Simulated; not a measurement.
# How the magnetic order of Li₂CoCl₄ melts

Li₂CoCl₄, orthorhombic, space group Cmmm (No. 65), a = 7.238 Å, b = 9.831 Å and c = 3.589 Å. Classical Heisenberg spins (576 of them), simulated by Monte Carlo with exchange couplings computed with PBEsol with a Hubbard term (U − J = 3.5 eV on Co, a chosen value on which the result depends).

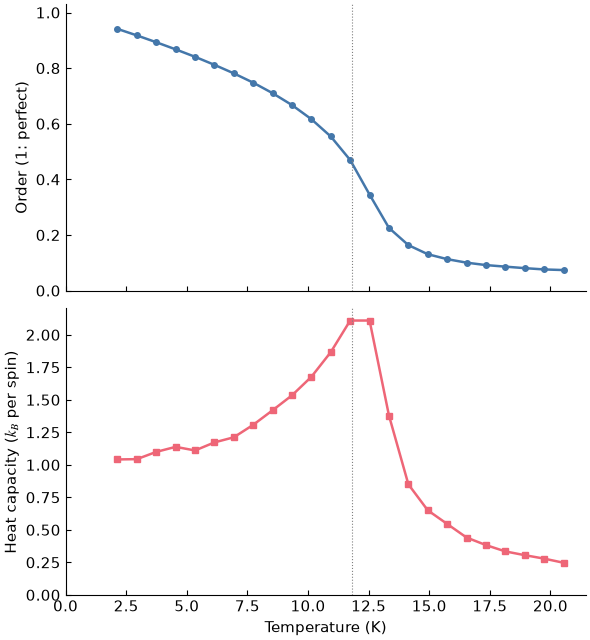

The heat capacity peaks near 11.8 K, where the antiferromagnetic order breaks down; the grid of temperatures makes this uncertain by some 0.8 K. Mean-field theory with the same couplings puts the transition at 18.2 K, about 50 % higher, because it leaves out the fluctuations of neighbouring spins. Couplings and temperature belong to the order that was computed; the real material may order differently. Above the peak a little order remains because the simulated piece of crystal is finite, and the scatter of the points is statistical. Towards low temperature the heat capacity tends to one k_B per spin, not to zero: the spins are classical vectors.

Run time: 12 min on 8 threads of Arm Neoverse V2, shared host (SCF, exchange couplings and bands, from a saved state, PBEsol+U, spin-polarised, Li2CoCl4, 14 atoms, k-mesh 3×6×8, cutoff 420 eV). The earlier runs whose files it reads are not counted.
